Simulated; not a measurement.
# Monolayer T-CdCl2: surface electronic structure

Wanted: the bands by layer, the work function or ionisation potential, and valence spectra of monolayer T-CdCl2.

Calculated with an electronic-structure code; DFT, PBEsol, plane-wave PAW, default files, scalar-relativistic, in the first sound run; inputs show where later runs differ.

## (1) Set-up

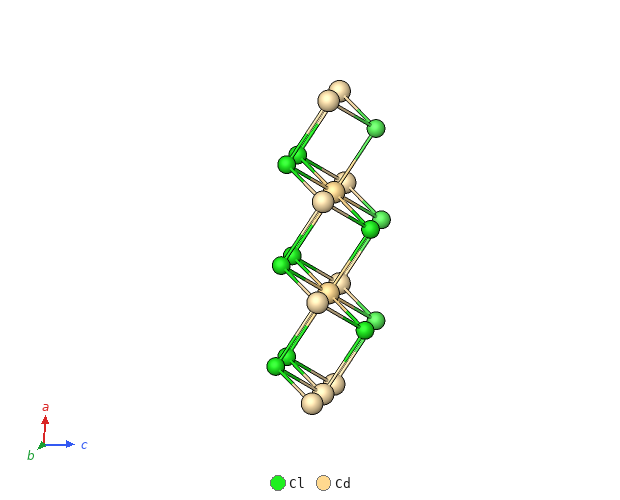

The starting structure, seen from the side, with the c axis across the page (chlorine green, cadmium orange). 2×1×1 cells are drawn. Some periodic images of atoms are drawn too.

The cell holds 3 atoms: 2 Cl and 1 Cd. Cell: a = 3.850 Å, b = 3.850 Å, c = 17.910 Å, α = 90.0°, β = 90.0°, γ = 120.0°. It derives from CdCl2. How the cell was made: sheets cut from a layered crystal; 1 sheet. Regions: L1, 1 atom (1 Cl); L2, 1 atom (1 Cd); L3, 1 atom (1 Cl). Vacuum lies along c.

## (2) Relaxing the atoms

Levels and vacuum steps follow bond lengths, so the atoms are relaxed first. A dispersion term is on.

File input.yaml:

```yaml
crystal:
  lattice:
    - [3.85, 0.0, 0.0]
    - [-1.925, 3.334197805, 0.0]
    - [0.0, 0.0, 17.91]
  atoms:
    - { symbol: Cl, position: [0.333333333, 0.666666667, 0.581239531] }
    - { symbol: Cd, position: [0.666666667, 0.333333333, 0.5] }
    - { symbol: Cl, position: [0.0, 0.0, 0.418760469] }
kpoints:
  mp_grid: { grid: [6, 6, 1] }
scf:
  occupations: { method: fermi_dirac, width: 0.02 }
  n_extra_bands: 8
hamiltonian:
  xc: pbesol
  pseudopotentials: { kind: paw }
  dispersion: d3bj
output:
  forces: true
  write_potential: true
  volumetric_format: []
relax:
  f_tol: 0.03
  max_steps: 45
```

Launch:

```console
$ dft run input.yaml --threads 4 --pin off --max-ram 10240MiB --backend cpu --events-out ev --progress --plain --runs-dir out
```

Numbers of over 12 decimals in the logs are rounded to 6 here.

The program printed:

```text
scf.n_extra_bands = 8 over 17 filled bands (N_el = 34.0): the run solves 25 bands
Engine: dft, aarch64-unknown-linux-gnu
Pseudopotentials: kind: paw
Pseudopotential: Cl, paw, valence charge 7, recommended cutoff 420 eV (normal), Cl.paw
Pseudopotential: Cd, paw, valence charge 20, recommended cutoff 420 eV (normal), Cd.paw
Functional definition: PBEsol
  exchange = pbesol_x
  correlation = pbesol_c
Crystal: 3 atoms, lattice volume = 229.905 Å³
Basis set: ecut = 420 eV, 4511 PW (Γ), exchange–correlation on 54×54×240 points (8 copies of the dense FFT grid, shifted against one another)
Bands: 25, of which v1, the nominal top of the filled ones, is band 17 counted from 1 (16 counted from 0)
Symmetry: 12 space group operations
Space group: P-3m1 (ITA 164), of the structure as read, at distance tolerance 6.1e-5 Å
k-points: 7 of 36
Non-local potential: Cl, projectors of the file, l = 0: 2, l = 1: 2, l = 2: 2
Non-local potential: Cd, projectors of the file, l = 0: 3, l = 1: 2, l = 2: 2, l = 3: 1
PAW form: soft (Blöchl's): semilocal exchange-correlation on the pseudo side does not see the compensation charge
PAW frozen core: Cl, regenerated for the run's functional, and the local potential with it (the file was generated under x = pbe(κ = 0.804, μ = 0.219515), c = pbe(β = 0.066725))
PAW frozen core: Cd, regenerated for the run's functional, and the local potential with it (the file was generated under x = pbe(κ = 0.804, μ = 0.219515), c = pbe(β = 0.066725))
PAW one-centre angular grid: Cl, 110 points (default); XC on 64 Gauss nodes
PAW one-centre angular grid: Cd, 590 points (default); XC on 64 Gauss nodes
Initial density: superposition of atomic densities (neutral atoms: chi_scale 0, normalization atom), corrected by the library's trained network
Initial wavefunctions: pseudopotential atomic-orbital guess
Functional: x = pbesol(κ = 0.804, μ = 0.123457), c = pbesol(β = 0.046)
SCF iter   1: F=—  HF=-10309.312773 eV  |F-HF|=—  |Δ(HF+E_count)|=         —  Δρ=2.87e-3  dr2=2.52e-2  ethr=1.77e-3  ⟨swp⟩=9.3  Hψ=1047  notcnv=0
preconditioner: auto → Resta (q_TF=auto, 1.984 Å⁻¹)  ε∞=1.8  [insulator: Δε(μ)=3.803 eV  Ē_g=13.590 eV  σ=0.020 eV  W_gap=1.00  n_scr=28 (ndim 8)  ℏωp=12.5 eV  f_vac=0.670  D(μ)=0.00/eV (n_scr^D=0)  ε∞_Penn≈1.8  vacuum switching on, ρ_ref=1.3e-2 e/Å³]
SCF iter   2: F=—  HF=-10309.303991 eV  |F-HF|=—  |Δ(HF+E_count)|=   8.78e-3  Δρ=8.82e-4  dr2=1.79e-3  ethr=7.42e-5  ⟨swp⟩=2.9  Hψ=357  notcnv=0  defer=20
SCF iter   3: F=—  HF=-10309.303783 eV  |F-HF|=—  |Δ(HF+E_count)|=   2.08e-4  Δρ=2.75e-4  dr2=1.06e-4  ethr=5.25e-6  ⟨swp⟩=2.7  Hψ=253  notcnv=0  defer=20
SCF iter   4: F=—  HF=-10309.303828 eV  |F-HF|=—  |Δ(HF+E_count)|=   4.51e-5  Δρ=1.25e-4  dr2=5.14e-5  ethr=3.11e-7  ⟨swp⟩=2.6  Hψ=293  notcnv=0  defer=20
iter 5 did not close the SCF: its close was put off for the readings that it lacked (scf_convergence_deferred on its scf_iter line)
SCF iter   5: F=-10309.303816 eV  HF=-10309.303815 eV  |F-HF|=2.39e-7  |Δ(HF+E_count)|=   1.29e-5  Δρ=2.13e-5  dr2=1.56e-6  ethr=1.51e-7  ⟨swp⟩=2.0  Hψ=240  notcnv=0  defer=20
SCF iter   6: F=-10309.303816 eV  HF=-10309.303816 eV  |F-HF|=3.38e-8  |Δ(HF+E_count)|=   6.02e-7  Δρ=7.72e-6  dr2=1.53e-7  ethr=4.58e-9  ⟨swp⟩=8.0  Hψ=1158  notcnv=0
SCF 1 converged in 6 iterations: F = -10309.303816 eV  dr2 = 1.53e-7
  greatest PAW one-centre occupation: 1.000 electrons in one spin orbital (limit 2), on the Cd atom at site 1 (counted from 0), in its partial waves of l = 0
relax step   1: F+E_penalty+E_count = -10309.30381584 eV  Δ(F+E_penalty+E_count) = +0.000e0 eV  max|allowed force component| = 2.765e-1 eV/Å  Δτ_max = 0.0000 Å  (6 SCF iters, dr2 threshold 2.25e-5 eV, accepted)
Initial density: handed on by an earlier stage of this run
Initial wavefunctions: those handed on with the density
iter 1 solved again at ethr=2.76e-5 eV; its pass at ethr=3.10e-3 eV (dr2=9.37e-3 eV) is discarded
SCF iter   1: F=—  HF=-10309.310884 eV  |F-HF|=—  |Δ(HF+E_count)|=         —  Δρ=1.82e-3  dr2=1.13e-2  ethr=2.76e-5  ⟨swp⟩=2.1  Hψ=808  notcnv=0  defer=19
preconditioner: auto → Resta (q_TF=auto, 1.984 Å⁻¹)  ε∞=1.8  [insulator: Δε(μ)=4.051 eV  Ē_g=13.780 eV  σ=0.020 eV  W_gap=1.00  n_scr=28 (ndim 8)  ℏωp=12.5 eV  f_vac=0.680  D(μ)=0.00/eV (n_scr^D=0)  ε∞_Penn≈1.8  vacuum switching on, ρ_ref=1.4e-2 e/Å³]
SCF iter   2: F=—  HF=-10309.307678 eV  |F-HF|=—  |Δ(HF+E_count)|=   3.21e-3  Δρ=8.76e-4  dr2=1.08e-3  ethr=2.76e-5  ⟨swp⟩=2.6  Hψ=235  notcnv=0  defer=19
SCF iter   3: F=—  HF=-10309.307429 eV  |F-HF|=—  |Δ(HF+E_count)|=   2.49e-4  Δρ=2.63e-4  dr2=1.25e-4  ethr=3.18e-6  ⟨swp⟩=2.0  Hψ=265  notcnv=0  defer=19
SCF iter   4: F=—  HF=-10309.307416 eV  |F-HF|=—  |Δ(HF+E_count)|=   1.27e-5  Δρ=5.98e-5  dr2=5.79e-6  ethr=3.69e-7  ⟨swp⟩=2.7  Hψ=239  notcnv=0  defer=19
SCF iter   5: F=-10309.307418 eV  HF=-10309.307418 eV  |F-HF|=1.87e-7  |Δ(HF+E_count)|=   1.63e-6  Δρ=1.99e-5  dr2=6.09e-7  ethr=1.41e-8  ⟨swp⟩=11.0  Hψ=1174  notcnv=0
SCF 2 converged in 5 iterations: F = -10309.307418 eV  dr2 = 6.09e-7
relax step   2: F+E_penalty+E_count = -10309.30741779 eV  Δ(F+E_penalty+E_count) = -3.602e-3 eV  max|allowed force component| = 2.469e-1 eV/Å  Δτ_max = 0.0882 Å  (5 SCF iters, dr2 threshold 4.78e-6 eV, accepted)
SCF iter   1: F=—  HF=-10309.317858 eV  |F-HF|=—  |Δ(HF+E_count)|=         —  Δρ=7.91e-4  dr2=2.01e-3  ethr=6.37e-5  ⟨swp⟩=4.4  Hψ=520  notcnv=0  defer=19
preconditioner: auto → Resta (q_TF=auto, 1.984 Å⁻¹)  ε∞=1.8  [insulator: Δε(μ)=3.998 eV  Ē_g=13.669 eV  σ=0.020 eV  W_gap=1.00  n_scr=28 (ndim 8)  ℏωp=12.5 eV  f_vac=0.676  D(μ)=0.00/eV (n_scr^D=0)  ε∞_Penn≈1.8  vacuum switching on, ρ_ref=1.4e-2 e/Å³]
SCF iter   2: F=—  HF=-10309.317291 eV  |F-HF|=—  |Δ(HF+E_count)|=   5.67e-4  Δρ=3.92e-4  dr2=2.11e-4  ethr=5.91e-6  ⟨swp⟩=2.0  Hψ=276  notcnv=0  defer=19
SCF iter   3: F=—  HF=-10309.317230 eV  |F-HF|=—  |Δ(HF+E_count)|=   6.11e-5  Δρ=1.13e-4  dr2=2.50e-5  ethr=6.20e-7  ⟨swp⟩=2.0  Hψ=241  notcnv=0  defer=19
SCF iter   4: F=-10309.317227 eV  HF=-10309.317227 eV  |F-HF|=6.54e-8  |Δ(HF+E_count)|=   3.44e-6  Δρ=2.57e-5  dr2=1.02e-6  ethr=1.12e-8  ⟨swp⟩=11.4  Hψ=1206  notcnv=0
SCF 3 converged in 4 iterations: F = -10309.317227 eV  dr2 = 1.02e-6
  Residual-converged pass: ⟨swp⟩=1.0  Hψ=203  notcnv=0  max |occ|·‖R‖ = 6.8e-9 eV (tolerance 1.0e-8 eV)  dr2=1.02e-6  dr2_onsite=5.20e-8  max |Δocc| = 0.0e0
relax step   3: F+E_penalty+E_count = -10309.31722674 eV  Δ(F+E_penalty+E_count) = -9.809e-3 eV  max|allowed force component| = 9.744e-3 eV/Å  Δτ_max = 0.0385 Å  (4 SCF iters, dr2 threshold 3.81e-6 eV, accepted)
iter 1 solved again at ethr=2.99e-9 eV; its pass at ethr=3.10e-3 eV (dr2=1.02e-6 eV) is discarded
SCF iter   1: F=—  HF=-10309.317229 eV  |F-HF|=—  |Δ(HF+E_count)|=         —  Δρ=2.57e-5  dr2=1.02e-6  ethr=2.99e-9  ⟨swp⟩=1.0  Hψ=518  notcnv=0  defer=19
preconditioner: auto → Resta (q_TF=auto, 1.984 Å⁻¹)  ε∞=1.8  [insulator: Δε(μ)=3.988 eV  Ē_g=13.690 eV  σ=0.020 eV  W_gap=1.00  n_scr=28 (ndim 8)  ℏωp=12.5 eV  f_vac=0.676  D(μ)=0.00/eV (n_scr^D=0)  ε∞_Penn≈1.8  vacuum switching on, ρ_ref=1.4e-2 e/Å³]
SCF iter   2: F=—  HF=-10309.317227 eV  |F-HF|=—  |Δ(HF+E_count)|=   2.48e-6  Δρ=1.26e-5  dr2=2.32e-7  ethr=2.99e-9  ⟨swp⟩=2.4  Hψ=240  notcnv=0  defer=19
SCF iter   3: F=-10309.317227 eV  HF=-10309.317227 eV  |F-HF|=8.09e-10  |Δ(HF+E_count)|=   1.32e-7  Δρ=4.72e-6  dr2=4.61e-8  ethr=2.94e-10  ⟨swp⟩=9.0  Hψ=980  notcnv=0
SCF 4 converged in 3 iterations: F = -10309.317227 eV  dr2 = 4.61e-8
relax step   4: F+E_penalty+E_count = -10309.31722695 eV  Δ(F+E_penalty+E_count) = -2.157e-7 eV  max|allowed force component| = 9.867e-3 eV/Å  Δτ_max = 0.0000 Å  (3 SCF iters, accepted)
NSCF: frozen V_eff on 7 k-points
the band table was solved once a step of the walk had ended and its energy, with any forces and stress, was formed, with the checks that follow a solve (1276 applications of the Hamiltonian). They found nothing against the state; the energy, forces and stress were not computed again (output.eigenvalues in the input reference)
SCF converged after 3 iterations
Free energy (F): -10309.317227 eV
Harris-Foulkes:  -10309.317227 eV  (|F-HF|=8.09e-10)
Internal energy: -10309.317227 eV  (E = F + TS)
E sigma→0 (E₀):  -10309.317227 eV
Fermi energy:    -2.155990 eV
--- Per-component energies (eV) ---
  E_band       = -836.420110
  E_kinetic    = 825.534296
  E_local      = -19663.132399  (includes V_loc(G=0)·N_el)
  E_nonlocal   = 96.559971
  E_hartree    = 9451.694625
  E_xc         = -385.882930
  E_vxc        = -461.735738  (∫ρ·V_xc dr)
  E_paw        = -5299.204527  (= ΣΔE_a)
  E_vpaw       = -537.018813  (= ΣTr[D̂ρ^β])
  E_aug_tail   = 0.000199  (compensation charges beyond the density's cutoff)
  E_ewald      = 4665.001562
  E_disp       = -0.386848  (pairwise vdW)
  E_core_change = 0.498824  (= ΣΔE_core)
  E_smearing   = -0.000000  (= −TS)
  E_closure    = -0.000000  (closes the sum)
  Σ components = -10309.317227   (vs F -10309.317227, Δ=0.00e0)
--- Forces (eV/Å), atoms counted from 1 ---
  atom   1  Cl     0.00000000     0.00000000     0.00986694
  atom   2  Cd     0.00000000    -0.00000000     0.00000000
  atom   3  Cl     0.00000000    -0.00000000    -0.00986694
  max |Σ_I F_I| component: 1.68e-28 eV/Å
--- Band table (eV; the first three rows and the last of 7) ---
  k-point 0: bands = [... 13 lower, -4.7771, -4.7771, -4.1669, -4.1669, -0.1790, 1.9273, 3.5546, 3.6281, ... 4 higher]
  k-point 1: bands = [... 13 lower, -4.9963, -4.7231, -4.6251, -4.1885, 0.4610, 2.6982, 3.6493, 3.9483, ... 4 higher]
  k-point 2: bands = [... 13 lower, -5.4449, -5.2817, -4.4181, -4.2037, 0.8707, 2.8765, 4.6961, 4.7698, ... 4 higher]
  k-point 6: bands = [... 13 lower, -6.2519, -5.9029, -4.4177, -4.4177, 1.2994, 4.4890, 4.4890, 5.4608, ... 4 higher]
--- Relaxed structure (4 steps of the walk, 4 accepted, 0 SCFs on fresh bases) ---
  F+E_penalty+E_count = -10309.31722695 eV   max|allowed force component| = 9.867e-3 eV/Å
  atoms:
    - { symbol: Cl, position: [0.333333, 0.666667, 0.578468] }
    - { symbol: Cd, position: [0.666667, 0.333333, 0.5] }
    - { symbol: Cl, position: [4.772110544204603e-19, 0, 0.421532] }
```

Run time: 2.3 s. Hardware: 4 threads of Arm Neoverse V1, shared host; peak memory 0.52 GiB.

Relaxation path:

```
step  energy less that of the first step (eV)  largest force component (eV/Å)
   1                                   0.0000                          0.2765
   2                                  -0.0036                          0.2469
   3                                  -0.0134                          0.0097
   4                                  -0.0134                          0.0099
```

The run keeps the 12 symmetry operations that it works with, so distortions that break them were not tested.

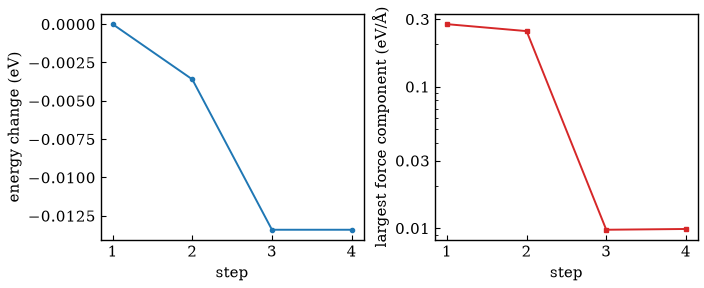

Energy and largest force along the relaxation.

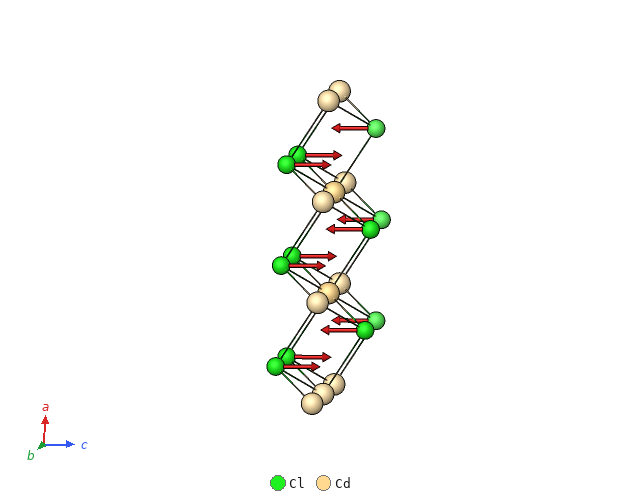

Displacements in the relaxation, exaggerated; the longest in the cell stands for 0.05 Å. 2×1×1 cells are drawn. Some periodic images of atoms are drawn too.

The atoms that moved most (Å):

```csv
atom,dx,dy,dz,length
Cl1,0.000,0.000,-0.050,0.050
Cl3,0.000,0.000,0.050,0.050
```

The relaxed structure:

```xyz
3
Lattice="3.8500 0.0000 0.0000 -1.9250 3.3342 0.0000 0.0000 0.0000 17.9100" Properties=species:S:1:pos:R:3
Cl    0.0000    2.2228   10.3604
Cd    1.9250    1.1114    8.9550
Cl    0.0000    0.0000    7.5496
```

This step gave:

```yaml
free_energy: -10309.3172 eV
fermi_energy: -2.156 eV
symmetry_operations: 12
gap_on_the_k_mesh: 3.988 eV
ionisation_potential_upper_face: 7.954 eV
upper_vacuum_level_less_the_lowest_empty_level_kohn_sham_affinity: 3.966 eV
ionisation_potential_lower_face: 7.954 eV
```

The relaxation ends 4.5 meV an atom lower, with a largest force component of 0.0099 eV/Å.

[end of part 1 of 3]

[Logs are printed without paths, hosts, clocks, repeated set-up lines and the standing remarks that a program may print on its own settings, such as how far it seeks lower states.]

[Hosts, paths, dates, database ids (printed as entryN), source tags and the programs' standing remarks are cut or masked in the printed files.]

[Maps of the electrostatic potential energy from the program leave out the sawtooth potential of an applied field or a dipole correction, so their vacuum need not be flat; work functions include it.]
